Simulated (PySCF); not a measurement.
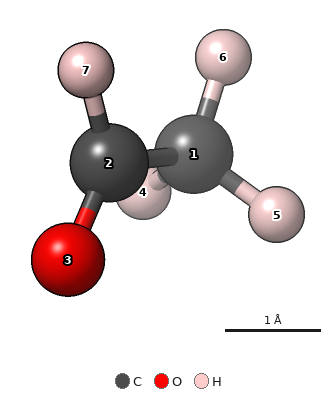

*The structure (ball-and-stick view, seen at a tilt; atoms are numbered from 1 in the order of the input).*

Bond lengths as drawn: C–C 1.50 Å, C–H 1.08 to 1.11 Å and C–O 1.20 Å.

## Single-point calculation, with input and output: C2H4O

C2H4O, SMILES CC=O, computed with M06-L/def2-SVPD, RKS (PySCF 2.14.0).

The geometry comes from this level: GFN2-xTB.

The input (job.py):
```python
from pyscf import gto, dft

mol = gto.M(
    atom='''
C       -0.508020       0.328100      -0.228290
C        0.673160      -0.419700       0.312500
O        1.208210      -1.341800      -0.233890
H       -1.346990      -0.359890      -0.325590
H       -0.276690       0.690390      -1.228750
H       -0.789060       1.158230       0.410870
H        1.039390      -0.055330       1.293150
''',
    verbose=4,
    basis='def2-svpd',
    max_memory=1860,
)

mf = dft.RKS(mol)
mf.xc = 'm06-l'
mf.grids.level = 5
mf.conv_tol = 1e-10
mf.kernel()
if not mf.converged:
    mf = mf.newton().run(mf.mo_coeff, mf.mo_occ)

e_final = mf.e_tot
print('Final energy', e_final)
```

Machine: 1 thread of Arm Neoverse V2, 24 GiB of memory available, shared host.

Launched with:
```bash
OMP_NUM_THREADS=1 python job.py
```

Output:
```
PySCF version 2.14.0

[INPUT] num. atoms = 7
[INPUT] num. electrons = 24
[INPUT] charge = 0
[INPUT] spin (= nelec alpha-beta = 2S) = 0
[INPUT] symmetry False subgroup None
[INPUT] Mole.unit = angstrom
[INPUT] Symbol           X                Y                Z      unit          X                Y                Z       unit  Magmom
[INPUT]  1 C     -0.508020000000   0.328100000000  -0.228290000000 AA   -0.960018665802   0.620019141470  -0.431405576977 Bohr   0.0
[INPUT]  2 C      0.673160000000  -0.419700000000   0.312500000000 AA    1.272088038012  -0.793118054480   0.590539413927 Bohr   0.0
[INPUT]  3 O      1.208210000000  -1.341800000000  -0.233890000000 AA    2.283186000961  -2.535634513941  -0.441988043275 Bohr   0.0
[INPUT]  4 H     -1.346990000000  -0.359890000000  -0.325590000000 AA   -2.545442192528  -0.680093534970  -0.615275928897 Bohr   0.0
[INPUT]  5 H     -0.276690000000   0.690390000000  -1.228750000000 AA   -0.522868321406   1.304648019138  -2.322000975559 Bohr   0.0
[INPUT]  6 H     -0.789060000000   1.158230000000   0.410870000000 AA   -1.491107295849   2.188737489255   0.776431772800 Bohr   0.0
[INPUT]  7 H      1.039390000000  -0.055330000000   1.293150000000 AA    1.964162436612  -0.104558546472   2.443699337981 Bohr   0.0

nuclear repulsion = 70.0533354018255
number of shells = 41
number of NR pGTOs = 133
number of NR cGTOs = 95
basis = def2-svpd
ecp = {}

******** <class 'pyscf.dft.rks.RKS'> ********
method = RKS
initial guess = minao
damping factor = 0
level_shift factor = 0
DIIS = <class 'pyscf.scf.diis.CDIIS'>
diis_start_cycle = 1
diis_space = 8
diis_damp = 0
SCF conv_tol = 1e-10
SCF conv_tol_grad = None
SCF max_cycles = 50
direct_scf = True
direct_scf_tol = 1e-13
XC library pyscf.dft.libxc version 7.0.0
    S. Lehtola, C. Steigemann, M. J.T. Oliveira, and M. A.L. Marques.,  SoftwareX 7, 1–5 (2018)
XC functionals = m06-l
    Y. Zhao and D. G. Truhlar.,  Theor. Chem. Acc. 120, 215 (2008)
radial grids:
    Treutler-Ahlrichs [JCP 102, 346 (1995); DOI:10.1063/1.469408] (M4) radial grids

becke partition: Becke, JCP 88, 2547 (1988); DOI:10.1063/1.454033
pruning grids: <function nwchem_prune>
grids dens level: 5
symmetrized grids: False
atomic radii adjust function: <function treutler_atomic_radii_adjust>
small_rho_cutoff = 0
Set gradient conv threshold to 1e-05
Initial guess from minao.
tot grids = 223096
init E= -153.840202780202
  HOMO = -0.333518588684998  LUMO = -0.123327126663142  gap/eV = 5.71960
cycle= 1 E= -153.590380073901  delta_E= 0.25  |g|= 0.726  |ddm|=  3.2
  HOMO = -0.0793371607869644  LUMO = 0.0142872520305493  gap/eV = 2.54765
cycle= 2 E= -152.92789730736  delta_E= 0.662  |g|= 1.88  |ddm|= 3.04
  HOMO = -0.224474207317388  LUMO = -0.0534697891891671  gap/eV = 4.65327
cycle= 3 E= -153.692176102098  delta_E= -0.764  |g|= 0.187  |ddm|= 2.36
  HOMO = -0.233685275194503  LUMO = -0.0681206414542079  gap/eV = 4.50524
cycle= 4 E= -153.699547985217  delta_E= -0.00737  |g|= 0.0846  |ddm|= 0.325
  HOMO = -0.229912327324101  LUMO = -0.0636793802091606  gap/eV = 4.52343
cycle= 5 E= -153.701287145247  delta_E= -0.00174  |g|= 0.009  |ddm|= 0.128
  HOMO = -0.22937092037889  LUMO = -0.0627484088780657  gap/eV = 4.53403
cycle= 6 E= -153.701310321035  delta_E= -2.32e-05  |g|= 0.00195  |ddm|= 0.0414
  HOMO = -0.229589906062048  LUMO = -0.0629294599936712  gap/eV = 4.53506
cycle= 7 E= -153.701311308979  delta_E= -9.88e-07  |g|= 0.000606  |ddm|= 0.00893
  HOMO = -0.229490515985602  LUMO = -0.062817901049121  gap/eV = 4.53539
cycle= 8 E= -153.701311393219  delta_E= -8.42e-08  |g|= 0.000238  |ddm|= 0.00195
  HOMO = -0.229514832204118  LUMO = -0.0628531513055894  gap/eV = 4.53510
cycle= 9 E= -153.701311407713  delta_E= -1.45e-08  |g|= 4.42e-05  |ddm|= 0.000504
  HOMO = -0.229505697273879  LUMO = -0.0628433890701645  gap/eV = 4.53511
cycle= 10 E= -153.701311408255  delta_E= -5.42e-10  |g|= 6.23e-06  |ddm|= 0.000216
  HOMO = -0.22950524343065  LUMO = -0.062842995771351  gap/eV = 4.53511
cycle= 11 E= -153.701311408264  delta_E= -8.98e-12  |g|= 2e-06  |ddm|= 5.58e-05
  HOMO = -0.229505753873385  LUMO = -0.0628432740317733  gap/eV = 4.53512
```

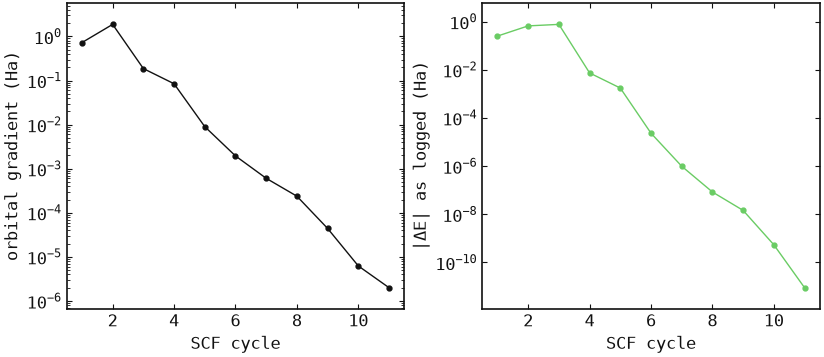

*Convergence of the self-consistent field: orbital gradient and size of the energy change against the SCF cycle.*

The residual comes down, with one marked jump up, by a factor of about 2.5, at step 2.

```
Extra cycle  E= -153.701311408263  delta_E= 1.65e-12  |g|= 3.73e-06  |ddm|= 7.65e-06
converged SCF energy = -153.701311408263
Final energy -153.7013114082627
```

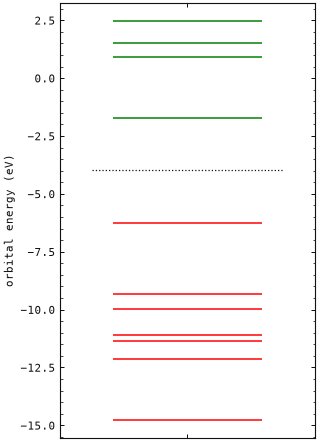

*Orbital energies near the frontier; the dotted line parts filled from empty levels, and levels within 0.02 eV of each other stand side by side.*

Highest filled −6.25 eV, lowest empty −1.71 eV, 4.54 eV apart.

Results in brief:

```tsv
quantity	value
outcome	converged
total energy	−153.701311 hartree
basis functions	95
HOMO	−6.25 eV
LUMO	−1.71 eV
dipole moment	2.72 D
wall time	31 s
peak memory	0.51 GiB
```
